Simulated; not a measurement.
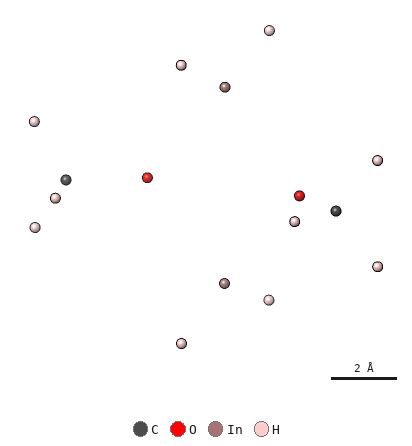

*The structure (stick view, seen at a tilt). Sticks are drawn by distance; a stretched bond gets none, so the picture shows separate pieces.*

**C2H10In2O2: single-point calculation**

System: C2H10In2O2.
Method: RKS PBE/def2-SVPD.

Some settings of this run were made unusual or wrong on purpose. The geometry comes from this level: PBE0-D4/def2-TZVP.

### The input
```yaml
crystal:
  periodic: [false, false, false]
  atoms:
    - {symbol: C, position_ang: [0.033875, 4.701399, 0.448490]}
    - {symbol: O, position_ang: [-0.490529, 2.332846, 1.442670]}
    - {symbol: In, position_ang: [2.595884, -0.322305, 2.018464]}
    - {symbol: O, position_ang: [-0.201752, -2.781543, 0.278750]}
    - {symbol: C, position_ang: [0.463143, -4.442212, -1.567949]}
    - {symbol: In, position_ang: [-3.225055, -0.075563, -0.208200]}
    - {symbol: H, position_ang: [-1.772292, 5.894590, 0.475572]}
    - {symbol: H, position_ang: [1.461398, 5.856141, 1.568896]}
    - {symbol: H, position_ang: [0.795285, 4.734479, -1.479265]}
    - {symbol: H, position_ang: [4.880694, 0.276878, -0.271283]}
    - {symbol: H, position_ang: [2.662760, -0.981714, 5.180314]}
    - {symbol: H, position_ang: [2.013839, -5.737516, -1.032488]}
    - {symbol: H, position_ang: [1.027399, -3.395796, -3.281183]}
    - {symbol: H, position_ang: [-1.205452, -5.668042, -2.124699]}
    - {symbol: H, position_ang: [-3.427584, 0.590785, -3.350039]}
    - {symbol: H, position_ang: [-5.362753, -0.672902, 2.160344]}
basis:
  gaussian: {orbitals: def2-SVPD, final_grid: {core_spheres: 8, valence_spheres: 7, degree: 23}}
hamiltonian: {xc: {name: PBE}}
output: {forces: true}
```

Launch command:
```bash
dft run in.yaml --threads 4 --pin off --events-out ev --progress --plain --max-ram 11315MiB
```

### Log
```
Functional definition: PBE
  name "PBE"
  cite "Perdew, Burke & Ernzerhof, Phys. Rev. Lett. 77, 3865 (1996) doi:10.1103/PhysRevLett.77.3865"
  parent pbe
  parameter kappa = 0.804
  parameter beta = 0.06672455060314922
  exchange = pbe_x(kappa = kappa, mu = beta*pi^2/3)
  correlation = pbe_c(beta = beta)
2054 factors; their error is unknown
mean field evaluation 1: about -16543.2774 eV, gradient 1.4e2 eV
mean field evaluation 2: about -15259.3816 eV, gradient 2.1e2 eV
mean field evaluation 4: about -15959.8221 eV, gradient 2.6e2 eV
mean field evaluation 8: about -16615.6219 eV, gradient 1.6e1 eV
mean field evaluation 16: about -16621.1883 eV, gradient 5.5e-1 eV
mean field evaluation 32: about -16621.5568 eV, gradient 1.3e-3 eV
mean field evaluation 64: about -16620.7209 eV, gradient 1.2e1 eV
mean field evaluation 96: about -16618.5972 eV, gradient 1.2e1 eV
mean field evaluation 128: about -16619.8203 eV, gradient 1.1e1 eV
mean field evaluation 160: about -16621.0401 eV, gradient 9.1e0 eV
mean field -16621.55681850 eV, -610.8309465842 hartree, gradient 3.0e-6 eV, S^2 0.000000; 10 other end points of the search recorded, 0 dependent functions left out
the calculation of the forces begins
reference -16621.55691231 eV, -610.8309500316 hartree; 40, 40 occupied and 190, 190 virtual orbitals, 2054 factors
Total energy: -16621.55691231 eV, -610.8309500316 hartree
Atom 0 at     0.033875     4.701399     0.448490 Å, force     0.252971     1.329016    -0.553590 eV/Å
Atom 1 at    -0.490529     2.332846     1.442670 Å, force     0.405426     1.377118    -0.799656 eV/Å
Atom 2 at     2.595884    -0.322305     2.018464 Å, force     0.061296     0.006257     0.021367 eV/Å
Atom 3 at    -0.201752    -2.781543     0.278750 Å, force     0.535505    -1.062592    -1.389002 eV/Å
Atom 4 at     0.463143    -4.442212    -1.567949 Å, force     0.200650    -0.501489    -0.928635 eV/Å
Atom 5 at    -3.225055    -0.075563    -0.208200 Å, force    -0.033039     0.043686    -0.055440 eV/Å
Atom 6 at    -1.772292     5.894590     0.475572 Å, force     2.120547    -1.495277    -0.031579 eV/Å
Atom 7 at     1.461398     5.856141     1.568896 Å, force    -1.728394    -1.506872    -1.282053 eV/Å
Atom 8 at     0.795285     4.734479    -1.479265 Å, force    -1.070314    -0.162916     2.601950 eV/Å
Atom 9 at     4.880694     0.276878    -0.271283 Å, force    -0.464022    -0.123985     0.476264 eV/Å
Atom 10 at     2.662760    -0.981714     5.180314 Å, force    -0.015881     0.146392    -0.708234 eV/Å
Atom 11 at     2.013839    -5.737516    -1.032488 Å, force    -2.069653     1.790205    -0.643527 eV/Å
Atom 12 at     1.027399    -3.395796    -3.281183 Å, force    -0.747525    -1.373226     2.352673 eV/Å
Atom 13 at    -1.205452    -5.668042    -2.124699 Å, force     2.042540     1.556148     0.753057 eV/Å
Atom 14 at    -3.427584     0.590785    -3.350039 Å, force     0.037019    -0.152241     0.709379 eV/Å
Atom 15 at    -5.362753    -0.672902     2.160344 Å, force     0.472875     0.129776    -0.522973 eV/Å
Dipole moment:     0.114788    -0.014959    -0.234093 e Å
```

### Outcome

```json
{"quantity": "outcome", "value": "converged"}
{"quantity": "total energy", "value": "−16621.5569 eV"}
{"quantity": "SCF solution under orbital rotations", "value": "stable"}
{"quantity": "largest force (length of the vector)", "value": "2.825 eV/Å"}
{"quantity": "dipole moment", "value": "1.25 D"}
{"quantity": "hardware", "value": "4 threads of Arm Neoverse V2, 23 GiB of memory available, shared host"}
{"quantity": "wall time", "value": "31 s (CPU time 2 min)"}
{"quantity": "peak memory", "value": "0.85 GiB"}
```

A setting was made wrong on purpose: the coordinates are scaled as if typed in the wrong unit. The program still converged, but the numbers can't be taken as results for the intended system.
